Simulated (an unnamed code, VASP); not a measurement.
# Cross-check of LaCuSeO between VASP and the unnamed code

Aim: how closely do two programs agree when they are given the same cell, functional and k mesh?

Program: the unnamed code. Level of theory: plane waves, with VASP 6.6.1 beside it; band structure at HSE06. Results are calculated unless marked as measured.

## Step 1: The starting structure

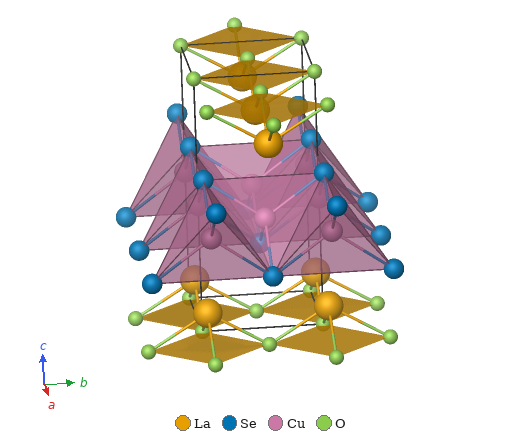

The cell as given, slightly off an axis (lanthanum orange, selenium blue, copper pink, oxygen green). 2×1×1 cells are drawn. Some periodic images of atoms are drawn too.

Coordinates:

```cif
data_structure
_symmetry_space_group_name_H-M 'P 1'
_symmetry_Int_Tables_number 1
_cell_length_a 4.0671
_cell_length_b 4.0671
_cell_length_c 8.7975
_cell_angle_alpha 90.000
_cell_angle_beta 90.000
_cell_angle_gamma 90.000
_cell_volume 145.52
loop_
_atom_site_label
_atom_site_type_symbol
_atom_site_fract_x
_atom_site_fract_y
_atom_site_fract_z
_atom_site_occupancy
La1 La 0.00000 0.50000 0.86152 1
La2 La 0.50000 0.00000 0.13848 1
Se3 Se 0.00000 0.50000 0.33538 1
Se4 Se 0.50000 0.00000 0.66462 1
Cu5 Cu 0.00000 0.00000 0.50000 1
Cu6 Cu 0.50000 0.50000 0.50000 1
O7 O 0.00000 0.00000 0.00000 1
O8 O 0.50000 0.50000 0.00000 1
```

## Step 2: VASP: band structure, HSE06

The same path points are solved in both programs, so levels can be compared one by one.

Lines of VASP's logs that name or quote its potential files are left out.

Contents of INCAR:

```
SYSTEM = LaCuSeO
PREC = Accurate
ENCUT = 460
EDIFF = 1E-06
NELM = 100
ISMEAR = 0
SIGMA = 0.03
LREAL = .FALSE.
ALGO = Normal
LHFCALC = .TRUE.
AEXX = 0.25
GGA = PE
HFSCREEN = 0.2
LASPH = .TRUE.
NBANDS = 42
PRECFOCK = Fast
LORBIT = 11
LWAVE = .FALSE.
LCHARG = .FALSE.
KPAR = 4
```

Contents of POSCAR:

```
LaCuSeO
1.0
    4.0671200000      0.0000000000      0.0000000000
    0.0000000000      4.0671200000      0.0000000000
    0.0000000000      0.0000000000      8.7975000000
La Se Cu O
2 2 2 2
Direct
    0.0000000000      0.5000000000      0.8615238385
    0.5000000000      0.0000000000      0.1384761615
    0.0000000000      0.5000000000      0.3353802101
    0.5000000000      0.0000000000      0.6646197899
    0.0000000000      0.0000000000      0.5000000000
    0.5000000000      0.5000000000      0.5000000000
    0.0000000000      0.0000000000      0.0000000000
    0.5000000000      0.5000000000      0.0000000000
```

Contents of KPOINTS:

```
Automatic mesh
0
Gamma
4 4 2
0 0 0
```

Contents of KPOINTS_OPT:

```
Line mode
8
Line-mode
Reciprocal
  0.00000000   0.00000000   0.00000000 GAMMA
  0.00000000   0.50000000   0.00000000 X

  0.00000000   0.50000000   0.00000000 X
  0.50000000   0.50000000   0.00000000 M

  0.50000000   0.50000000   0.00000000 M
  0.00000000   0.00000000   0.00000000 GAMMA

  0.00000000   0.00000000   0.00000000 GAMMA
  0.00000000   0.00000000   0.50000000 Z

  0.00000000   0.00000000   0.50000000 Z
  0.00000000   0.50000000   0.50000000 R

  0.00000000   0.50000000   0.50000000 R
  0.50000000   0.50000000   0.50000000 A

  0.50000000   0.50000000   0.50000000 A
  0.00000000   0.00000000   0.50000000 Z

  0.00000000   0.50000000   0.00000000 X
  0.00000000   0.50000000   0.50000000 R

  0.50000000   0.50000000   0.00000000 M
  0.50000000   0.50000000   0.50000000 A
```

The projector-augmented-wave data sets are La, Se, Cu and O (PBE family, release 64).

Launch:

```bash
mpirun -np 8 vasp_std
```

Numbers of over 12 decimals in the logs are rounded to 6 here.

Output:

```text
[banner, memory and clock lines left out]
running    8 mpi-ranks, on    1 nodes
 distrk:  each k-point on    2 cores,    4 groups
 distr:  one band on    1 cores,    2 groups

 POSCAR found type information on POSCAR LaSeCuO
 POSCAR found :  4 types and       8 ions
|                                                                             |
|           W    W    AA    RRRRR   N    N  II  N    N   GGGG   !!!           |
|           W    W   A  A   R    R  NN   N  II  NN   N  G    G  !!!           |
|           W    W  A    A  R    R  N N  N  II  N N  N  G       !!!           |
|           W WW W  AAAAAA  RRRRR   N  N N  II  N  N N  G  GGG   !            |
|           WW  WW  A    A  R   R   N   NN  II  N   NN  G    G                |
|           W    W  A    A  R    R  N    N  II  N    N   GGGG   !!!           |
|                                                                             |
|     For optimal performance we recommend to set                             |
|       NCORE = 2 up to number-of-cores-per-socket                            |
|     NCORE specifies how many cores store one orbital (NPAR=cpu/NCORE).      |
|     This setting can greatly improve the performance of VASP for DFT.       |
|     The default, NCORE=1 might be grossly inefficient on modern             |
|     multi-core architectures or massively parallel machines. Do your        |
|     Unfortunately you need to use the default for GW and RPA                |
|     calculations (for HF NCORE is supported but not extensively tested      |
|     yet).                                                                   |
|                                                                             |

 LDA part: xc-table for (Slater+PW92), standard interpolation
 found WAVECAR, reading the header
 POSCAR, INCAR and KPOINTS ok, starting setup
 FFT: planning ... GRIDC
 FFT: planning ... GRID_SOFT
 FFT: planning ... GRID
 reading WAVECAR
 the WAVECAR file was read successfully
 initial charge from wavefunction
 entering main loop
       N       E                     dE             d eps       ncg     rms          rms(c)
DAV:   1    -0.582962159297E+02   -0.58296E+02   -0.75493E+00  1824   0.480E+01    0.473E+00
DAV:   2    -0.580005866796E+02    0.29563E+00   -0.31759E+00  1384   0.422E+01    0.191E+00
DAV:   3    -0.580622211471E+02   -0.61634E-01   -0.63642E-01  1904   0.719E+00    0.135E+00
DAV:   4    -0.580589319028E+02    0.32892E-02   -0.90589E-02  1712   0.620E+00    0.836E-01
DAV:   5    -0.580597269127E+02   -0.79501E-03   -0.26925E-02  1992   0.208E+00    0.518E-01
DAV:   6    -0.580595900756E+02    0.13684E-03   -0.63930E-03  1768   0.111E+00    0.285E-01
DAV:   7    -0.580597501106E+02   -0.16003E-03   -0.14946E-03  2000   0.419E-01    0.165E-01
DAV:   8    -0.580597173651E+02    0.32745E-04   -0.25663E-04  1984   0.133E-01    0.940E-02
DAV:   9    -0.580597265815E+02   -0.92164E-05   -0.97459E-05  1912   0.836E-02    0.541E-02
DAV:  10    -0.580597272379E+02   -0.65646E-06   -0.11949E-05  1832   0.314E-02    0.307E-02
DAV:  11    -0.580597284782E+02   -0.12402E-05   -0.76113E-06  1508   0.203E-02    0.178E-02
DAV:  12    -0.580597292167E+02   -0.73852E-06   -0.94770E-07   890   0.108E-02
   1 F= -.58059729E+02 E0= -.58059729E+02  d E =-.233788E-27
 Start KPOINTS_OPT (optional k-point list driver)
k-point batch [1-12\72]
       N       E                     dE             ncg
DAV:   1     0.846416575702E+04   -0.44544E+04     1016
DAV:   2     0.104980680036E+04   -0.74144E+04     1088
DAV:   3    -0.150719541408E+04   -0.25570E+04     1584
DAV:   4    -0.221826344783E+04   -0.71107E+03     1848
DAV:   5    -0.228121794230E+04   -0.62954E+02     1952
DAV:   6    -0.228601979357E+04   -0.48019E+01     2000
DAV:   7    -0.228666063483E+04   -0.64084E+00     1992
DAV:   8    -0.228678861900E+04   -0.12798E+00     2000
DAV:   9    -0.228681449719E+04   -0.25878E-01     1984
DAV:  10    -0.228682000601E+04   -0.55088E-02     1992
DAV:  11    -0.228682114469E+04   -0.11387E-02     1968
DAV:  12    -0.228682137350E+04   -0.22881E-03     1560
DAV:  13    -0.228682142160E+04   -0.48097E-04     1304
DAV:  14    -0.228682143139E+04   -0.97860E-05     1160
DAV:  15    -0.228682143328E+04   -0.18938E-05     1016
DAV:  16    -0.228682143359E+04   -0.30864E-06      896
[...]
k-point batch [61-72\72]
       N       E                     dE             ncg
DAV:   1     0.821120637801E+04   -0.15935E+05     1008
DAV:   2     0.932964328368E+03   -0.72782E+04     1096
DAV:   3    -0.153770619612E+04   -0.24707E+04     1560
DAV:   4    -0.226174481044E+04   -0.72404E+03     1828
DAV:   5    -0.233612519240E+04   -0.74380E+02     1992
DAV:   6    -0.234072177595E+04   -0.45966E+01     2000
DAV:   7    -0.234135487025E+04   -0.63309E+00     1976
DAV:   8    -0.234148752254E+04   -0.13265E+00     2000
DAV:   9    -0.234151294406E+04   -0.25422E-01     1976
DAV:  10    -0.234151777997E+04   -0.48359E-02     1992
DAV:  11    -0.234151867725E+04   -0.89728E-03     1960
DAV:  12    -0.234151885405E+04   -0.17681E-03     1728
DAV:  13    -0.234151888710E+04   -0.33051E-04     1232
DAV:  14    -0.234151889316E+04   -0.60556E-05     1120
DAV:  15    -0.234151889425E+04   -0.10888E-05      992
DAV:  16    -0.234151889444E+04   -0.19680E-06      872
```

OUTCAR, selected parts (step 2):

```text
ion  position               nearest neighbor table
   1  0.000  0.500  0.862-   7 2.37   8 2.37   7 2.37   8 2.37
   2  0.500  0.000  0.138-   7 2.37   8 2.37   8 2.37   7 2.37
   3  0.000  0.500  0.335-   5 2.50   6 2.50   5 2.50   6 2.50
   4  0.500  0.000  0.665-   5 2.50   6 2.50   6 2.50   5 2.50
   5  0.000  0.000  0.500-   3 2.50   4 2.50   3 2.50   4 2.50
   6  0.500  0.500  0.500-   3 2.50   4 2.50   4 2.50   3 2.50
   7  0.000  0.000  0.000-   1 2.37   2 2.37   1 2.37   2 2.37
   8  0.500  0.500  0.000-   1 2.37   2 2.37   2 2.37   1 2.37

  LATTYP: Found a simple tetragonal cell.
 ALAT       =     4.0671200000
 C/A-ratio  =     2.1630785421

 Subroutine GETGRP returns: Found 16 space group operations
 (whereof  8 operations were pure point group operations)

The static configuration has the point symmetry D_2d.
 The point group associated with its full space group is D_4h.

 Found     12 irreducible k-points:

   k-points           NKPTS =     12   k-points in BZ     NKDIM =     32   number of bands    NBANDS=     42

   dimension x,y,z NGX =    28 NGY =   28 NGZ =   64
   dimension x,y,z NGXF=    56 NGYF=   56 NGZF=  128

   ENCUT  =  460.0 eV  33.81 Ry    5.81 a.u.   7.11  7.11 15.38*2*pi/ulx,y,z

   NELECT =      68.0000    total number of electrons

 k-points in reciprocal lattice and weights: Automatic mesh
   0.00000000  0.00000000  0.00000000       0.031
   0.25000000  0.00000000  0.00000000       0.125
   0.50000000  0.00000000  0.00000000       0.062
   0.25000000  0.25000000  0.00000000       0.125
   0.50000000  0.25000000  0.00000000       0.125
   0.50000000  0.50000000  0.00000000       0.031
   0.00000000  0.00000000  0.50000000       0.031
   0.25000000  0.00000000  0.50000000       0.125
   0.50000000  0.00000000  0.50000000       0.062
   0.25000000  0.25000000  0.50000000       0.125
   0.50000000  0.25000000  0.50000000       0.125
   0.50000000  0.50000000  0.50000000       0.031

  exchange ACFDT corr.  =         0.00000000  see jH, gK, PRB 81, 115126

 average (electrostatic) potential at core
       1 -93.1950       2 -93.1950       3 -47.5654       4 -47.5654       5 -55.6888
       6 -55.6888       7 -61.8047       8 -61.8047

 E-fermi :   6.5910

 k-point     1 :       0.0000    0.0000    0.0000
  band No.  band energies     occupation
    ...
     30       4.3521      2.00000
     31       4.3521      2.00000
     32       5.9756      2.00000
     33       6.3650      2.00000
     34       6.3650      2.00000
     35       9.0714      0.00000
     36       9.1072      0.00000
     37       9.2676      0.00000
     38      10.1497      0.00000
     39      10.8671      0.00000
    ...

 k-point     2 :       0.2500    0.0000    0.0000
  band No.  band energies     occupation
    ...
     30       3.7704      2.00000
     31       4.9115      2.00000
     32       5.4084      2.00000
     33       5.6674      2.00000
     34       6.1341      2.00000
     35       9.6324      0.00000
     36       9.6528      0.00000
     37      10.7464      0.00000
     38      10.7750      0.00000
     39      10.7800      0.00000
    ...

 k-point     3 :       0.5000    0.0000    0.0000
  band No.  band energies     occupation
    ...
     30       3.4812      2.00000
     31       5.3001      2.00000
     32       5.3001      2.00000
     33       5.5438      2.00000
     34       5.5439      2.00000
     35       9.6261      0.00000
     36       9.6261      0.00000
     37      10.2066      0.00000
     38      10.2066      0.00000
     39      11.4739      0.00000
    ...

  energy-cutoff  :      460.00
  volume of cell :      145.52
      direct lattice vectors                 reciprocal lattice vectors
     4.067120000  0.000000000  0.000000000     0.245874230  0.000000000  0.000000000
     0.000000000  4.067120000  0.000000000     0.000000000  0.245874230  0.000000000
     0.000000000  0.000000000  8.797500000     0.000000000  0.000000000  0.113668656

 POSITION                                       TOTAL-FORCE (eV/Angst)
 -----------------------------------------------------------------------------------
      0.00000      2.03356      7.57926         0.000000      0.000000     -0.056703
      2.03356      0.00000      1.21824         0.000000     -0.000000      0.056703
      0.00000      2.03356      2.95051         0.000000      0.000000     -0.427599
      2.03356      0.00000      5.84699         0.000000      0.000000      0.427599
      0.00000      0.00000      4.39875         0.000000      0.000000      0.000000
      2.03356      2.03356      4.39875         0.000000      0.000000      0.000000
      0.00000      0.00000      0.00000         0.000000      0.000000      0.000000
      2.03356      2.03356      0.00000        -0.000000      0.000000      0.000000
 -----------------------------------------------------------------------------------
    total drift:                                0.000001      0.000018     -0.000004

  FREE ENERGIE OF THE ION-ELECTRON SYSTEM (eV)
  ---------------------------------------------------
  free  energy   TOTEN  =       -58.0597292167 eV

  energy  without entropy=      -58.0597292167  energy(sigma->0) =      -58.05972922

 total charge
# of ion       s       p       d       f       tot
--------------------------------------------------
    1        2.027   5.689   0.613   0.191   8.519
    2        2.027   5.689   0.613   0.191   8.519
    3        1.435   2.478   0.039   0.000   3.953
    4        1.435   2.478   0.039   0.000   3.953
    5        0.310   0.309   9.379   0.000   9.998
    6        0.310   0.309   9.379   0.000   9.998
    7        1.580   3.508   0.000   0.000   5.088
    8        1.580   3.508   0.000   0.000   5.088
--------------------------------------------------
tot         10.704  23.967  20.063   0.381  55.115

[... 3 further parts left out ...]
```

(Part 1 of 2 ends here.)

[Lines on the potential files, build, host, timing and source positions are cut from VASP's logs without a mark.]

[Logs are printed without paths, hosts, clocks, repeated set-up lines and the standing remarks that a program may print on its own settings, such as how far it seeks lower states.]

[Hosts, paths, dates, database ids (printed as entryN), source tags and the programs' standing remarks are cut or masked in the printed files.]
